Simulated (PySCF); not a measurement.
# sec-butylamine (C4H11N): electronic excitations at several levels of theory

How much do the electronic excitations of sec-butylamine (C4H11N) (`CC[C@@H](C)N`) depend on the level of theory, and what does each level cost?

The runs use PySCF 2.14.0, with density-fitted response routines of our own; the level of theory stands in each step. All values are computed, except where a source is named. Atoms are numbered from 0 throughout.

**The experiment to reproduce.**

From Muller, Mokrushina, Arlt, J. Chem. Eng. Data 57 (2012) 1231, supporting information: dipole moment (phase not stated) 1.28 D.

The results are compared with them further down.

## 1. The molecule as given

16 atoms, charge 0, multiplicity 1; geometry from: MMFF94s. The atoms were then displaced at random by about 0.03 Å, so the start is not that level's minimum.

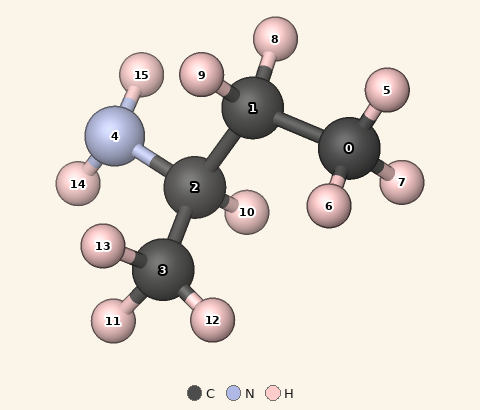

As it starts; carbon dark grey, nitrogen light blue, hydrogen pink, atoms numbered.

## 2. Geometry optimisation at PBE0-D3(BJ)/def2-SVP

Job settings and geometry (Å):

```
{"job": {"xc": "PBE0", "basis": "def2-SVP", "d3": "d3bj", "grid": 1, "shake": 0.03, "kind": "geom"}, "charge": 0, "multiplicity": 1}
C      1.926370    -0.538090    -0.259800
C      0.772740     0.047610     0.664000
C     -0.575420     0.436120    -0.071190
C     -1.095530    -0.742010    -0.725870
N     -1.447780     1.001460     0.901410
H      2.787770    -0.605200     0.268830
H      1.607300    -1.424450    -0.717050
H      2.108740     0.268970    -1.093240
H      1.186650     0.958180     1.245700
H      0.586660    -0.702120     1.471800
H     -0.327520     1.193430    -0.780560
H     -2.135990    -0.452960    -1.139560
H     -0.663370    -1.122170    -1.552970
H     -1.438490    -1.547440     0.021390
H     -2.301960     1.298590     0.462760
H     -1.024510     1.896140     1.370780
```

On the command line:

```sh
> OMP_NUM_THREADS=1 python probes_run.py task.json out
```

This one command runs all jobs of the session in turn.

Standard output:

```text
step   0  E = -213.35159791  max force = 0.125616
step   1  E = -213.39072248  max force = 0.025203
step   2  E = -213.39494567  max force = 0.007161
step   3  E = -213.39535636  max force = 0.001837
step   4  E = -213.39543129  max force = 0.000946
step   5  E = -213.39550897  max force = 0.001129
step   6  E = -213.39554794  max force = 0.001187
step   7  E = -213.39556485  max force = 0.000769
step   8  E = -213.39557105  max force = 0.000242
optimisation converged
```

It took 46 s on 1 thread of Arm Neoverse V1, shared host; peak memory 0.49 GiB.

The steps of the relaxation:

```csv
step,energy from step 0 (eV),largest force component (eV/Å)
0,0.0000,6.4594
1,-1.0646,1.2960
2,-1.1796,0.3682
3,-1.1907,0.0945
4,-1.1928,0.0486
5,-1.1949,0.0581
6,-1.1959,0.0610
7,-1.1964,0.0395
8,-1.1966,0.0124
```

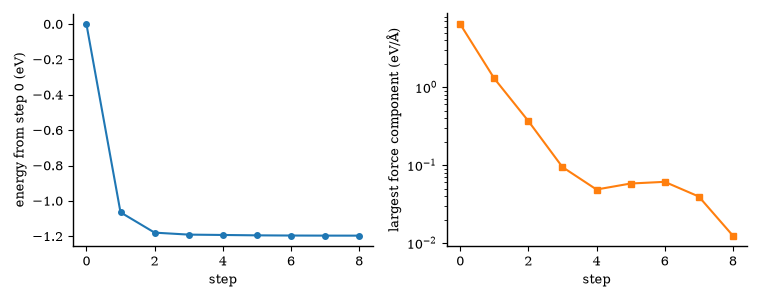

Energy and force, step by step.

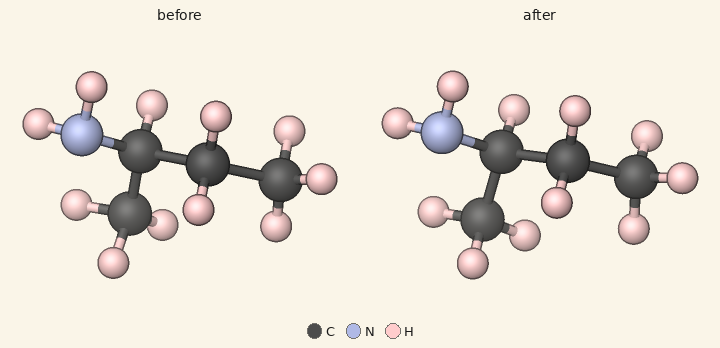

Before and after, at one scale.

Distances of close pairs at the start and the end, largest changes first:

```csv
bond,before (Å),after (Å),change (Å)
C3–H12,1.008,1.100,+0.092
C0–H5,1.013,1.100,+0.088
N4–H15,1.095,1.019,-0.077
C2–C3,1.445,1.521,+0.076
C0–H7,1.174,1.102,-0.072
C0–C1,1.590,1.519,-0.070
C1–C2,1.584,1.528,-0.056
C3–H11,1.156,1.102,-0.054
```

The next job starts from the end point, and lists it.

```csv
at the end point,value
point group (found at 0.08 Å tolerance),C1
"rotational constants (GHz, main isotopes)","7.616, 3.454, 2.625"
dipole moment (D),1.23
```

## 3. Ultraviolet spectrum: PBE0/aug-cc-pVDZ

Job settings and geometry (Å):

```
{"job": {"kind": "uv", "xc": "PBE0", "basis": "aug-cc-pVDZ"}, "charge": 0, "multiplicity": 1}
C      1.866856    -0.459052    -0.293049
C      0.800449     0.124115     0.618768
C     -0.531412     0.434552    -0.062321
C     -1.211221    -0.809880    -0.612756
N     -1.414361     1.052634     0.913568
H      2.821505    -0.580690     0.240635
H      1.581453    -1.449223    -0.679989
H      2.054973     0.193461    -1.161467
H      1.180341     1.060562     1.065866
H      0.598007    -0.552961     1.466518
H     -0.307524     1.102855    -0.926276
H     -2.182220    -0.555980    -1.067629
H     -0.604403    -1.298754    -1.388875
H     -1.398794    -1.529066     0.199956
H     -2.291627     1.326552     0.475369
H     -0.996361     1.906935     1.278114
```

Level: TDDFT PBE0/aug-cc-pVDZ, vertical, gas phase, core orbitals frozen in the response.

Standard output:

```text
coarse grid: 12232 points
cycle   1  E = -213.5022427562  dE =  2.695e-01  |g| = 4.542e-01  |ddm| = 9.253e+00
cycle   2  E = -213.4770237895  dE =  2.522e-02  |g| = 5.658e-01  |ddm| = 2.081e+00
cycle   3  E = -213.5567136831  dE = -7.969e-02  |g| = 4.357e-02  |ddm| = 1.113e+00
cycle   4  E = -213.5570280301  dE = -3.143e-04  |g| = 2.328e-02  |ddm| = 1.225e-01
cycle   5  E = -213.5571533493  dE = -1.253e-04  |g| = 3.352e-03  |ddm| = 5.046e-02
cycle   6  E = -213.5571558436  dE = -2.494e-06  |g| = 1.118e-03  |ddm| = 1.100e-02
final grid: 114920 points
cycle   7  E = -213.5660914421  dE = -4.018e-05  |g| = 9.379e-03  |ddm| = 2.357e-01
cycle   8  E = -213.5660796285  dE =  1.181e-05  |g| = 1.161e-02  |ddm| = 5.171e-02
cycle   9  E = -213.5661146826  dE = -3.505e-05  |g| = 5.648e-04  |ddm| = 2.440e-02
cycle  10  E = -213.5661147481  dE = -6.550e-08  |g| = 2.371e-04  |ddm| = 1.574e-03
cycle  11  E = -213.5661147609  dE = -1.279e-08  |g| = 5.305e-05  |ddm| = 5.782e-04
cycle  12  E = -213.5661147616  dE = -6.301e-10  |g| = 1.932e-05  |ddm| = 1.508e-04
converged SCF energy = -213.5661147616

Static polarisability (au): isotropic 62.920, principal 57.115 62.742 68.905

Singlet excitations
state   eV       nm        f      main configurations
  1   5.5995    221.4   0.01107   H->L 0.89, H->L+1 0.09
  2   6.3258    196.0   0.01102   H->L+1 0.81, H->L 0.09
  3   6.3845    194.2   0.00474   H->L+2 0.90
  4   6.4994    190.8   0.05277   H->L+3 0.92
  5   7.0768    175.2   0.00460   H->L+4 0.71, H->L+5 0.17
  6   7.0989    174.7   0.00341   H->L+5 0.71, H->L+4 0.18
  7   7.2585    170.8   0.00467   H->L+6 0.93
  8   7.4558    166.3   0.00720   H->L+7 0.94
  9   7.6536    162.0   0.00336   H->L+8 0.92
 10   7.9182    156.6   0.01948   H-1->L 0.97

Triplet excitations (Tamm-Dancoff, eV): 5.4039 6.2475 6.3131 6.3717
```

Run time: 26 s. Hardware: 1 thread of Arm Neoverse V1, shared host; peak memory 0.84 GiB.

The orbitals next to the gap, with their largest atomic shares:

```csv
orbital,eV,atoms
HOMO−3,-9.88,"C0 24 %, C1 24 %, N4 12 %"
HOMO−2,-9.15,"C1 26 %, C0 16 %, C2 13 %"
HOMO−1,-9.01,"C1 25 %, C2 18 %, C3 15 %"
HOMO,-6.87,"N4 63 %, C2 15 %, H10 6 %"
LUMO,-0.11,"H15 16 %, H14 15 %, H10 12 %"
LUMO+1,0.29,"H5 21 %, H6 14 %, H14 14 %"
LUMO+2,0.44,"H11 19 %, H8 16 %, H12 12 %"
```

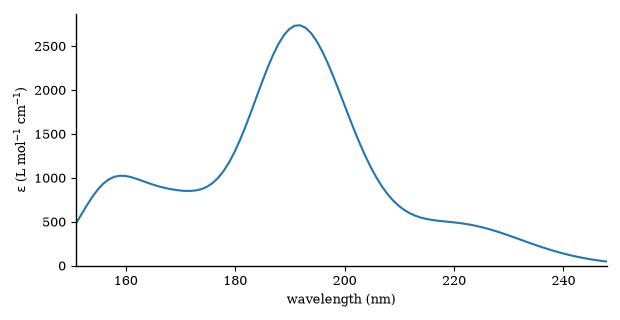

Absorption spectrum: each of the 10 states is a Gaussian band of 0.4 eV half-width at 1/e. Beyond the last state computed it falls off for lack of states.

Further results of this job:

```csv
property,computed,measured
dipole moment (D),1.22,1.28
polarisability (Å³),9.32,–
HOMO–LUMO gap (eV),6.76,–
−ε(HOMO) (eV),6.87,–
```

Measured: unstated (gas or solution; conformer average); Muller, Mokrushina, Arlt, J. Chem. Eng. Data 57 (2012) 1231, supporting information.

## 4. TDDFT and polarisability: PBE0/def2-TZVPD

Same as in step 3 but for these lines:

```diff
@@ -1,2 +1,2 @@
-{"job": {"kind": "uv", "xc": "PBE0", "basis": "aug-cc-pVDZ"}, "charge": 0, "multiplicity": 1}
+{"job": {"kind": "uv", "xc": "PBE0", "basis": "def2-TZVPD"}, "charge": 0, "multiplicity": 1}
 C      1.866856    -0.459052    -0.293049
```

Method: TDDFT PBE0/def2-TZVPD, vertical, gas phase, core orbitals frozen in the response.

Standard output:

```text
coarse grid: 12232 points
cycle   1  E = -213.5750197898  dE =  2.376e-01  |g| = 4.724e-01  |ddm| = 3.788e+00
cycle   2  E = -213.5477838949  dE =  2.724e-02  |g| = 5.930e-01  |ddm| = 4.506e+00
cycle   3  E = -213.6318120084  dE = -8.403e-02  |g| = 4.541e-02  |ddm| = 2.699e+00
cycle   4  E = -213.6320737907  dE = -2.618e-04  |g| = 2.866e-02  |ddm| = 2.025e-01
cycle   5  E = -213.6322531437  dE = -1.794e-04  |g| = 3.911e-03  |ddm| = 8.666e-02
cycle   6  E = -213.6322563486  dE = -3.205e-06  |g| = 1.181e-03  |ddm| = 1.486e-02
final grid: 114920 points
cycle   7  E = -213.6189896008  dE = -8.500e-05  |g| = 9.279e-03  |ddm| = 4.892e-01
cycle   8  E = -213.6189789232  dE =  1.068e-05  |g| = 1.133e-02  |ddm| = 6.053e-02
cycle   9  E = -213.6190107378  dE = -3.181e-05  |g| = 6.301e-04  |ddm| = 3.035e-02
cycle  10  E = -213.6190108089  dE = -7.112e-08  |g| = 3.063e-04  |ddm| = 3.294e-03
cycle  11  E = -213.6190108292  dE = -2.023e-08  |g| = 7.083e-05  |ddm| = 8.656e-04
cycle  12  E = -213.6190108302  dE = -1.070e-09  |g| = 2.054e-05  |ddm| = 3.427e-04
cycle  13  E = -213.6190108303  dE = -8.760e-11  |g| = 3.721e-06  |ddm| = 4.224e-05
converged SCF energy = -213.6190108303

Static polarisability (au): isotropic 62.524, principal 56.573 62.444 68.557

Singlet excitations
state   eV       nm        f      main configurations
  1   5.9211    209.4   0.01191   H->L 0.88, H->L+1 0.10
  2   6.7357    184.1   0.00814   H->L+1 0.84, H->L 0.11
  3   6.8431    181.2   0.00357   H->L+2 0.91
  4   7.0001    177.1   0.07445   H->L+3 0.92
  5   7.6721    161.6   0.00847   H->L+4 0.89
  6   7.8401    158.1   0.01721   H->L+5 0.87
  7   8.1277    152.5   0.00956   H->L+6 0.95
  8   8.2405    150.5   0.02170   H-1->L 0.98
  9   8.3768    148.0   0.00657   H-2->L 0.95
 10   8.5740    144.6   0.00839   H->L+7 0.96

Triplet excitations (Tamm-Dancoff, eV): 5.6737 6.6315 6.7385 6.8028
```

It took 43 s on 1 thread of Arm Neoverse V1, shared host; peak memory 0.95 GiB.

Key values: HOMO -6.89 eV, LUMO 0.32 eV; lowest singlet 5.92 eV.

## 5. TDDFT and polarisability: PBE0/6-31+G*

Same as in step 4 but for these lines:

```diff
@@ -1,2 +1,2 @@
-{"job": {"kind": "uv", "xc": "PBE0", "basis": "def2-TZVPD"}, "charge": 0, "multiplicity": 1}
+{"job": {"kind": "uv", "xc": "PBE0", "basis": "6-31+G*"}, "charge": 0, "multiplicity": 1}
 C      1.866856    -0.459052    -0.293049
```

Level: TDDFT PBE0/6-31+G*, vertical, gas phase, core orbitals frozen in the response.

Standard output:

```text
coarse grid: 12232 points
cycle   1  E = -213.5283637689  dE =  2.595e-01  |g| = 4.584e-01  |ddm| = 3.547e+00
cycle   2  E = -213.5067307749  dE =  2.163e-02  |g| = 5.540e-01  |ddm| = 1.935e+00
cycle   3  E = -213.5837642754  dE = -7.703e-02  |g| = 4.190e-02  |ddm| = 1.215e+00
cycle   4  E = -213.5840408765  dE = -2.766e-04  |g| = 2.316e-02  |ddm| = 7.801e-02
cycle   5  E = -213.5841648204  dE = -1.239e-04  |g| = 2.935e-03  |ddm| = 3.183e-02
cycle   6  E = -213.5841666489  dE = -1.828e-06  |g| = 1.000e-03  |ddm| = 9.603e-03
final grid: 114920 points
cycle   7  E = -213.5395123825  dE = -2.958e-05  |g| = 9.319e-03  |ddm| = 9.253e-02
cycle   8  E = -213.5395021692  dE =  1.021e-05  |g| = 1.139e-02  |ddm| = 3.427e-02
cycle   9  E = -213.5395357776  dE = -3.361e-05  |g| = 5.282e-04  |ddm| = 2.189e-02
cycle  10  E = -213.5395358328  dE = -5.518e-08  |g| = 2.225e-04  |ddm| = 1.068e-03
cycle  11  E = -213.5395358439  dE = -1.105e-08  |g| = 4.061e-05  |ddm| = 3.249e-04
cycle  12  E = -213.5395358442  dE = -3.693e-10  |g| = 1.660e-05  |ddm| = 1.667e-04
converged SCF energy = -213.5395358442

Static polarisability (au): isotropic 57.173, principal 52.639 57.031 61.848

Singlet excitations
state   eV       nm        f      main configurations
  1   5.8316    212.6   0.01063   H->L 0.93
  2   6.7248    184.4   0.01415   H->L+1 0.79, H->L+2 0.08
  3   6.8011    182.3   0.02572   H->L+2 0.80, H->L+3 0.08
  4   6.9754    177.7   0.05055   H->L+3 0.87
  5   7.6212    162.7   0.01018   H->L+4 0.77, H->L+5 0.15
  6   7.7672    159.6   0.00998   H->L+5 0.75, H->L+4 0.13
  7   7.9318    156.3   0.00319   H->L+6 0.94
  8   8.0885    153.3   0.00875   H->L+7 0.94
  9   8.2875    149.6   0.02322   H-1->L 0.98
 10   8.4175    147.3   0.00745   H-2->L 0.95

Triplet excitations (Tamm-Dancoff, eV): 5.5931 6.6101 6.6889 6.8313
```

It took 11 s on 1 thread of Arm Neoverse V1, shared host; peak memory 0.53 GiB.

In short: HOMO -6.81 eV, LUMO 0.34 eV; lowest singlet 5.83 eV.

## 6. Side by side: electronic excitations

Excitations and ground-state properties, with basis size and wall time:

```csv
run,lowest singlet (eV),brightest (eV),f,gap (eV),α (Å³),μ (D),functions,time
PBE0/aug-cc-pVDZ,5.60,6.50,0.053,6.76,9.32,1.22,214,26 s
PBE0/def2-TZVPD,5.92,7.00,0.074,7.21,9.27,1.21,284,43 s
PBE0/6-31+G*,5.83,6.98,0.051,7.15,8.47,1.36,112,11 s
```

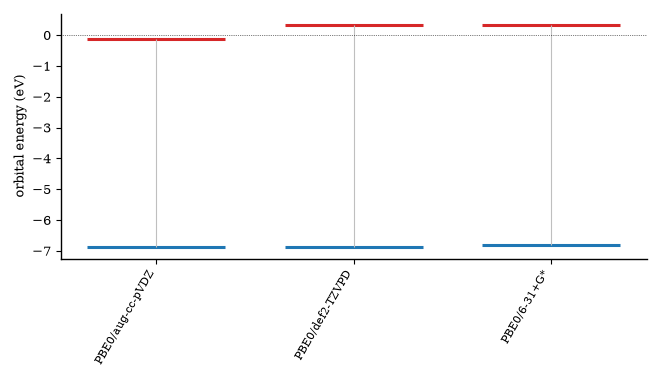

HOMO (blue) and LUMO (red) run by run.

Measured dipole: 1.28 D (unstated (gas or solution; conformer average); Muller, Mokrushina, Arlt, J. Chem. Eng. Data 57 (2012) 1231, supporting information).

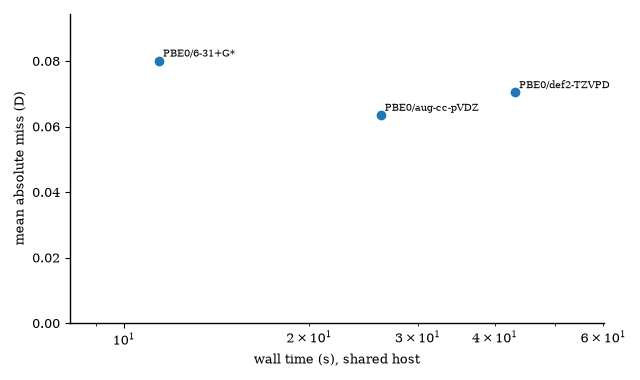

Cost against miss for the measured dipole.

## 7. Summary of results

| quantity | value |
| --- | --- |
| point group | C1 |
| rotational constants (main isotopes) | 7.62, 3.45, 2.63 GHz |
| lowest singlet (PBE0/aug-cc-pVDZ) | 5.60 eV (221 nm), f = 0.011 |
| brightest single state of those computed | state 4, 6.50 eV, f = 0.053 |
| lowest triplet | 5.40 eV |
| range of the lowest singlet | 5.60 to 5.92 eV |

Single values in the summary come from the first run of each kind that ended normally (PBE0/aug-cc-pVDZ), which need not be the best level. The start was shaken at random, so part of the energy gained undoes that. The optimisation took 8 steps and gained 1.197 eV; among the close pairs (by a distance rule), C3–H12 changed most, from 1.008 to 1.100 Å. No frequency check was run at this level, so the end point may be a saddle. The first singlet state (HOMO→LUMO 0.89, HOMO→LUMO+1 0.09) lies at 5.60 eV and is weak; of the 10 states computed, the strongest absorption comes from state 4 at 6.50 eV. The lowest triplet lies 0.20 eV below the lowest singlet (triplets in Tamm-Dancoff, singlets in full TDDFT). The dipole moment, 1.22 D, compares with 1.28 D measured (one conformer here). The lowest singlet runs from 5.60 eV (PBE0/aug-cc-pVDZ) to 5.92 eV (PBE0/def2-TZVPD), while the orbital gap spans 6.76 to 7.21 eV. The lowest state need not be the same one in every run. One molecule ranks no method: errors cancel, and vibration and temperature are missing from all runs.
